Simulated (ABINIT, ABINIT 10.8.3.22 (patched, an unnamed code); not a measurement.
# Converging GW for BN (Qingsongite) in ABINIT

Aim: raise bands and screening cutoff together for BN (Qingsongite) and follow gap and time.

Main program and level: ABINIT 10.8.3.22 (patched build); LDA and many-body steps on it, plane waves.

## 1. The structure

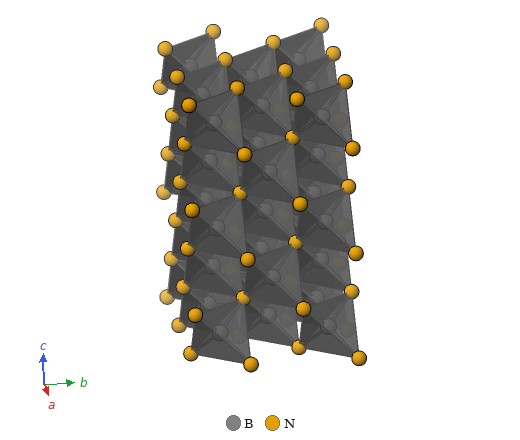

Start, viewed slightly off an axis; boron grey, nitrogen orange. 2×1×2 cells are drawn. This picture shows the conventional cell, with its axes. Some periodic images of atoms are drawn too.

The cell and positions come from the Crystallography Open Database and are kept as given unless a step says otherwise.

## 2. Empty states on the mesh, 6×6×6 mesh, 85 bands

This step: ABINIT 10.8.3.22 (patched build); DFT, LDA, plane waves, norm-conserving pseudopotentials.

The sums over transitions need many empty states on a uniform mesh; this step solves for them.

run.abi

```
acell 3*1.0 Angstrom
rprim 
  -0.000000000000 1.807500000000 1.807500000000
  1.807500000000 0.000000000000 1.807500000000
  1.807500000000 1.807500000000 -0.000000000000
ntypat 2
znucl 5 7
natom 2
typat 1 2
xred 
  0.000000000000 0.000000000000 0.000000000000
  0.250000000000 0.250000000000 0.250000000000
pp_dirpath "pseudos"
pseudos "B.upf, N.upf"
ecut 36
ngkpt 6 6 6
nshiftk 1
shiftk 0 0 0
kptopt 1
chksymbreak 0
iscf -2
irdden 1
istwfk *1
nband 85
nbdbuf 6
tolwfr 1e-09
nstep 60
prtvol 0
indata_prefix "in"
outdata_prefix "out"
tmpdata_prefix "tmp"
```

Started as:

```sh
$ abinit run.abi > log
```

Numbers of over 12 decimals in the logs are rounded to 6 here.

Log:

```text
.Version 10.8.3.22 of ABINIT. v10.8.2 released Aug 2026.

 Symmetries : space group F-4 3 m (#216); Bravais cF (face-center cubic)
[... echo of the input left out ...]
== DATASET  1 ==================================================================
-   mpi_nproc: 1, omp_nthreads: -1 (-1 if OMP is not activated)

--- !DatasetInfo
iteration_state: {dtset: 1, }
dimensions: {natom: 2, nkpt: 16, mband: 85, nsppol: 1, nspinor: 1, nspden: 1, mpw: 869, }
cutoff_energies: {ecut:  36.0, pawecutdg:  -1.0, }
[...]
6.42322    6.42322    6.42322    6.57062    6.90154    6.90154    6.90154    7.35821
   7.35821    7.39067    7.39067    7.39067    7.41187    7.41187    7.41187    7.50867
   7.50867    7.50867    7.61745    7.61761    7.62209
 prteigrs : prtvol=0 or 1, do not print more k-points.

== END DATASET(S) ==============================================================
================================================================================

 -outvars: echo values of variables after computation  --------
            nband          85
             nkpt          16
          spgroup         216
 [... the other variables as echoed above ...]

 Calculation completed.
```

Run time: 24 s. Hardware: 1 MPI rank of Arm Neoverse V1, shared host; peak memory 0.07 GiB.

Numbers from this step:

```yaml
gap: 4.420 eV
k_of_the_valence_top: 0, 0, 0
k_of_the_conduction_bottom: 0.5, 0.5, 0
least_direct_gap: 8.748 eV
k_points_computed: 16
lowest_point_of_the_top_converged_band_above_the_valence_top: 178.8490 eV
```

On this mesh the gap is 4.420 eV.

The density comes from a self-consistent run that is not shown.

## 3. Screening, 6×6×6 mesh, 13 bands, screening to 76.2 eV

The RPA dielectric matrix is built and inverted for each q.

This step: RPA screening on LDA, plane waves, norm-conserving pseudopotentials.

run.abi, as its differences from that of step 2:

```diff
@@ -20,10 +20,11 @@
 chksymbreak 0
-iscf -2
-irdden 1
 istwfk *1
-nband 85
-nbdbuf 6
-tolwfr 1e-09
-nstep 60
-prtvol 0
+occopt 1
+irdwfk 1
+optdriver 3
+nband 13
+ecuteps 2.8
+inclvkb 2
+awtr 1
+symchi 1
 indata_prefix "in"
```

Started as:

```sh
$ abinit run.abi > log
```

Log:

```text
.Version 10.8.3.22 of ABINIT. v10.8.2 released Aug 2026.

 Symmetries : space group F-4 3 m (#216); Bravais cF (face-center cubic)
[... echo of the input left out ...]
== DATASET  1 ==================================================================
-   mpi_nproc: 1, omp_nthreads: -1 (-1 if OMP is not activated)

--- !DatasetInfo
iteration_state: {dtset: 1, }
dimensions: {natom: 2, nkpt: 16, mband: 13, nsppol: 1, nspinor: 1, nspden: 1, mpw: 869, }
cutoff_energies: {ecut:  36.0, pawecutdg:  -1.0, }
electrons: {nelect:   8.00000000E+00, charge:   0.00000000E+00, occopt:   1.00000000E+00, tsmear:   1.00000000E-02, }

 SCREENING: Calculation of the susceptibility and dielectric matrices

 Based on a program developped by R.W. Godby, V. Olevano, G. Onida, and L. Reining.
 Incorporated in ABINIT by V. Olevano, G.-M. Rignanese, and M. Torrent.
.Using double precision arithmetic ; gwpc =  8

[... cell and pseudopotentials left out ...]
--------------------------------------------------------------------------------

 ==== K-mesh for the wavefunctions ====
 Number of points in the irreducible wedge :    16
[... list of points left out ...]
 Together with 24 symmetry operations and time-reversal symmetry
 yields   216 points in the full Brillouin Zone.

 ==== Q-mesh for the screening function ====
 Number of points in the irreducible wedge :    16
[... list of points left out ...]
 Together with 24 symmetry operations and time-reversal symmetry
 yields   216 points in the full Brillouin Zone.

 setmesh: FFT mesh size selected  =    15x   15x   15
          total number of points  =         3375

 vcoul_init : cutoff-mode = AUXILIARY_FUNCTION
 q-points for optical limit:   1
     1)      0.000010    0.000020    0.000030

- screening: taking advantage of time-reversal symmetry
- Maximum band index for partially occupied states nbvw = 4
- Remaining bands to be divided among processors   nbcw = 9
- Number of bands treated by each node ~9

 Number of electrons calculated from density =    8.0000; Expected =    8.0000
 average of density, n =  0.100376
 r_s =    1.3348
 omega_plasma =   30.5612 [eV]

 calculating chi0 at frequencies [eV] :
  1    0.000000E+00    0.000000E+00
  2    0.000000E+00    3.056116E+01

--------------------------------------------------------------------------------
  q-point number  1        q = ( 0.000000, 0.000000, 0.000000) [r.l.u.]
--------------------------------------------------------------------------------
[... chi0 elements left out ...]
 For q-point:  0.000010 0.000020 0.000030
  dielectric constant =   4.5934
  dielectric constant without local fields =   4.7559

  Average fulfillment of the sum rule on Im[epsilon] for q-point    1 :     25.34  [%]
[... wings left out ...]
  q-point number  2        q = ( 0.166667, 0.000000, 0.000000) [r.l.u.]
--------------------------------------------------------------------------------
[... chi0 elements left out ...]
  Average fulfillment of the sum rule on Im[epsilon] for q-point    2 :     75.21  [%]

 [... 14 further q-points ...]
```

Run time: 3.4 s. Hardware: 1 MPI rank; peak memory 0.08 GiB.

This step gave:

```yaml
eps_infinity_with_local_fields_on_this_mesh_along_the_program_s_q_direction: 4.593
the_same_without_local_fields: 4.756
plasma_frequency: 30.56 eV
plane_waves_in_the_screening_matrix: 15
```

Local fields lower ε∞ by 3 %. On a Γ-centred mesh this coarse the value itself is usually too large, while a short band sum pulls it down.

## 4. 13 bands, 76.2 eV

The self-energy is evaluated for the states that the input lists, and the levels follow from it, in one-shot runs by the linearised quasiparticle equation.

This step: G0W0 on LDA, plane waves, norm-conserving pseudopotentials.

run.abi, as its differences from that of step 3:

```diff
@@ -23,8 +23,17 @@
 irdwfk 1
-optdriver 3
+optdriver 4
 nband 13
+gwcalctyp 0
+ecutsigx 36
+symsigma 1
+nkptgw 2
+kptgw 
+  0.0000000000 0.0000000000 0.0000000000
+  0.5000000000 0.5000000000 0.0000000000
+bdgw 
+  2 7
+  3 6
 ecuteps 2.8
-inclvkb 2
-awtr 1
-symchi 1
+irdscr 1
+ppmodel 1
 indata_prefix "in"
```

Started as:

```sh
$ abinit run.abi > log
```

Log:

```text
.Version 10.8.3.22 of ABINIT. v10.8.2 released Aug 2026.

 Symmetries : space group F-4 3 m (#216); Bravais cF (face-center cubic)
[... echo of the input left out ...]
== DATASET  1 ==================================================================
-   mpi_nproc: 1, omp_nthreads: -1 (-1 if OMP is not activated)

--- !DatasetInfo
iteration_state: {dtset: 1, }
dimensions: {natom: 2, nkpt: 16, mband: 13, nsppol: 1, nspinor: 1, nspden: 1, mpw: 869, }
cutoff_energies: {ecut:  36.0, pawecutdg:  -1.0, }
electrons: {nelect:   8.00000000E+00, charge:   0.00000000E+00, occopt:   1.00000000E+00, tsmear:   1.00000000E-02, }

 SIGMA: Calculation of the GW corrections

 Based on a program developped by R.W. Godby, V. Olevano, G. Onida, and L. Reining.
 Incorporated in ABINIT by V. Olevano, G.-M. Rignanese, and M. Torrent.
.Using double precision arithmetic ; gwpc =  8

[... cell and pseudopotentials left out ...]
--------------------------------------------------------------------------------

 ==== K-mesh for the wavefunctions ====
 Number of points in the irreducible wedge :    16
[... list of points left out ...]
 Together with 24 symmetry operations and time-reversal symmetry
 yields   216 points in the full Brillouin Zone.

 ==== Q-mesh for screening function ====
 Number of points in the irreducible wedge :    16
[... list of points left out ...]
 Together with 24 symmetry operations and time-reversal symmetry
 yields   216 points in the full Brillouin Zone.

 vcoul_init : cutoff-mode = AUXILIARY_FUNCTION
 q-points for optical limit:   1
     1)      0.000010    0.000020    0.000030
 setmesh: FFT mesh size selected  =    25x   25x   25
          total number of points  =        15625

 Number of electrons calculated from density =    8.0000; Expected =    8.0000
 average of density, n =  0.100376
 r_s =    1.3348
 omega_plasma =   30.5612 [eV]

 === KS Band Gaps ===
  >>>> For spin  1
   Minimum direct gap =   8.7475 [eV], located at k-point      :   0.0000  0.0000  0.0000
   Fundamental gap    =   4.4200 [eV], Top of valence bands at :   0.0000  0.0000  0.0000
                                       Bottom of conduction at :   0.5000  0.5000  0.0000
 SIGMA fundamental parameters:
 PLASMON POLE MODEL  1
 number of plane-waves for SigmaX                  869
 number of plane-waves for SigmaC and W             15
 number of plane-waves for wavefunctions           869
 number of bands                                    13
 number of independent spin polarizations            1
 number of spinorial components                      1
 number of k-points in IBZ                          16
 number of q-points in IBZ                          16
 number of symmetry operations                      24
 number of k-points in BZ                          216
 number of q-points in BZ                          216
 number of frequencies for dSigma/dE                 9
 frequency step for dSigma/dE [eV]                0.25
 number of omega for Sigma on real axis              0
 max omega for Sigma on real axis  [eV]           0.00
 zcut for avoiding poles [eV]                     0.10

 EPSILON^-1 parameters (SCR file):
 dimension of the eps^-1 matrix on file             15
 dimension of the eps^-1 matrix used                15
 number of plane-waves for wavefunctions           869
 number of bands                                    13
 number of q-points in IBZ                          16
 number of frequencies                               2
 number of real frequencies                          1
 number of imag frequencies                          1

 matrix elements of self-energy operator (all in [eV])

 Perturbative Calculation

--- !SelfEnergy_ee
iteration_state: {dtset: 1, }
kpoint     : [   0.000,    0.000,    0.000, ]
spin       : 1
KS_gap     :    8.748
QP_gap     :   10.951
Delta_QP_KS:    2.203
data: !SigmaeeData |
     Band     E0 <VxcDFT>   SigX SigC(E0)      Z dSigC/dE  Sig(E)    E-E0       E
        2   8.006 -18.334 -22.055   3.738   0.838  -0.193 -18.320   0.014   8.020
        3   8.006 -18.334 -22.055   3.738   0.838  -0.193 -18.320   0.014   8.020
        4   8.006 -18.334 -22.055   3.738   0.838  -0.193 -18.320   0.014   8.020
        5  16.753 -13.840  -7.141  -4.094   0.851  -0.175 -11.623   2.217  18.971
        6  16.753 -13.840  -7.141  -4.094   0.851  -0.175 -11.623   2.217  18.971
        7  16.753 -13.840  -7.141  -4.094   0.851  -0.175 -11.623   2.217  18.971

--- !SelfEnergy_ee
iteration_state: {dtset: 1, }
kpoint     : [   0.500,    0.500,    0.000, ]
spin       : 1
KS_gap     :    9.351
QP_gap     :   11.439
Delta_QP_KS:    2.089
data: !SigmaeeData |
     Band     E0 <VxcDFT>   SigX SigC(E0)      Z dSigC/dE  Sig(E)    E-E0       E
        3   3.075 -16.416 -21.623   4.510   0.822  -0.217 -16.988  -0.572   2.503
        4   3.075 -16.416 -21.623   4.510   0.822  -0.217 -16.988  -0.572   2.503
        5  12.426 -12.866  -7.423  -3.682   0.861  -0.161 -11.349   1.517  13.943
        6  17.261 -12.887  -6.730  -4.058   0.858  -0.165 -11.086   1.801  19.062

== END DATASET(S) ==============================================================
================================================================================

 -outvars: echo values of variables after computation  --------
           etotal      0.0000000000E+00
            nband          13
             nkpt          16
          spgroup         216
 [... the other variables as echoed above ...]

 Calculation completed.
```

Elapsed: 1.8 s, on 1 MPI rank; peak memory 0.09 GiB.

Numbers from this step:

- G0W0 gap on the points computed: 5.923 eV
- starting gap on the mesh: 4.420 eV
- k of the valence top: 0, 0, 0
- k of the conduction bottom: 0.5, 0.5, 0
- Z at the valence top: 0.838
- Z at the conduction bottom: 0.861
- least direct G0W0 gap on the computed points: 10.95 eV

The gap on the mesh goes from 4.42 eV to 5.92 eV, a correction of +1.50 eV.

## 5. Screening, 6×6×6 mesh, 34 bands, screening to 141.5 eV

This step: RPA screening on LDA, plane waves, norm-conserving pseudopotentials.

run.abi, as its differences from that of step 4:

```diff
@@ -23,17 +23,8 @@
 irdwfk 1
-optdriver 4
-nband 13
-gwcalctyp 0
-ecutsigx 36
-symsigma 1
-nkptgw 2
-kptgw 
-  0.0000000000 0.0000000000 0.0000000000
-  0.5000000000 0.5000000000 0.0000000000
-bdgw 
-  2 7
-  3 6
-ecuteps 2.8
-irdscr 1
-ppmodel 1
+optdriver 3
+nband 34
+ecuteps 5.2
+inclvkb 2
+awtr 1
+symchi 1
 indata_prefix "in"
```

Started as:

```sh
$ abinit run.abi > log
```

Log:

```text
.Version 10.8.3.22 of ABINIT. v10.8.2 released Aug 2026.

 Symmetries : space group F-4 3 m (#216); Bravais cF (face-center cubic)
[... echo of the input left out ...]
== DATASET  1 ==================================================================
-   mpi_nproc: 1, omp_nthreads: -1 (-1 if OMP is not activated)

--- !DatasetInfo
iteration_state: {dtset: 1, }
dimensions: {natom: 2, nkpt: 16, mband: 34, nsppol: 1, nspinor: 1, nspden: 1, mpw: 869, }
cutoff_energies: {ecut:  36.0, pawecutdg:  -1.0, }
electrons: {nelect:   8.00000000E+00, charge:   0.00000000E+00, occopt:   1.00000000E+00, tsmear:   1.00000000E-02, }

 SCREENING: Calculation of the susceptibility and dielectric matrices

 Based on a program developped by R.W. Godby, V. Olevano, G. Onida, and L. Reining.
 Incorporated in ABINIT by V. Olevano, G.-M. Rignanese, and M. Torrent.
.Using double precision arithmetic ; gwpc =  8

[... cell and pseudopotentials left out ...]
--------------------------------------------------------------------------------

 ==== K-mesh for the wavefunctions ====
 Number of points in the irreducible wedge :    16
[... list of points left out ...]
 Together with 24 symmetry operations and time-reversal symmetry
 yields   216 points in the full Brillouin Zone.

 ==== Q-mesh for the screening function ====
 Number of points in the irreducible wedge :    16
[... list of points left out ...]
 Together with 24 symmetry operations and time-reversal symmetry
 yields   216 points in the full Brillouin Zone.

 setmesh: FFT mesh size selected  =    18x   18x   18
          total number of points  =         5832

 vcoul_init : cutoff-mode = AUXILIARY_FUNCTION
 q-points for optical limit:   1
     1)      0.000010    0.000020    0.000030

- screening: taking advantage of time-reversal symmetry
- Maximum band index for partially occupied states nbvw = 4
- Remaining bands to be divided among processors   nbcw = 30
- Number of bands treated by each node ~30

 Number of electrons calculated from density =    8.0000; Expected =    8.0000
 average of density, n =  0.100376
 r_s =    1.3348
 omega_plasma =   30.5612 [eV]

 calculating chi0 at frequencies [eV] :
  1    0.000000E+00    0.000000E+00
  2    0.000000E+00    3.056116E+01

--------------------------------------------------------------------------------
  q-point number  1        q = ( 0.000000, 0.000000, 0.000000) [r.l.u.]
--------------------------------------------------------------------------------
[... chi0 elements left out ...]
 For q-point:  0.000010 0.000020 0.000030
  dielectric constant =   4.4430
  dielectric constant without local fields =   4.7882

  Average fulfillment of the sum rule on Im[epsilon] for q-point    1 :     69.95  [%]
[... wings left out ...]
  q-point number  2        q = ( 0.166667, 0.000000, 0.000000) [r.l.u.]
--------------------------------------------------------------------------------
[... chi0 elements left out ...]
  Average fulfillment of the sum rule on Im[epsilon] for q-point    2 :     90.67  [%]

 [... 14 further q-points ...]
```

The job ended after 14 s (1 MPI rank; peak memory 0.11 GiB).

Numbers from this step:

```yaml
eps_infinity_with_local_fields_on_this_mesh_along_the_program_s_q_direction: 4.443
the_same_without_local_fields: 4.788
plasma_frequency: 30.56 eV
plane_waves_in_the_screening_matrix: 59
```

[end of part 1 of 2]

[Paths, hosts, dates, memory and timing lines, banners, echoed tables and standing remarks are left out of the program output.]

[Logs are printed without paths, hosts, clocks, repeated set-up lines and the standing remarks that a program may print on its own settings, such as how far it seeks lower states.]

[Runs of the session that timed out or met a known fault of the program may be left out.]

[Hosts, paths, dates, database ids (printed as entryN), source tags and the programs' standing remarks are cut or masked in the printed files.]

[G0W0 gaps are taken among the corrected bands and points alone; a level outside them can change the order at an edge.]

[Where the unnamed code stands beside ABINIT at settings called matched, ABINIT's density can come from a denser mesh and the files from another edition; pairs whose starting gaps differed by over 0.03 eV were left out, so agreement reads better than it is.]
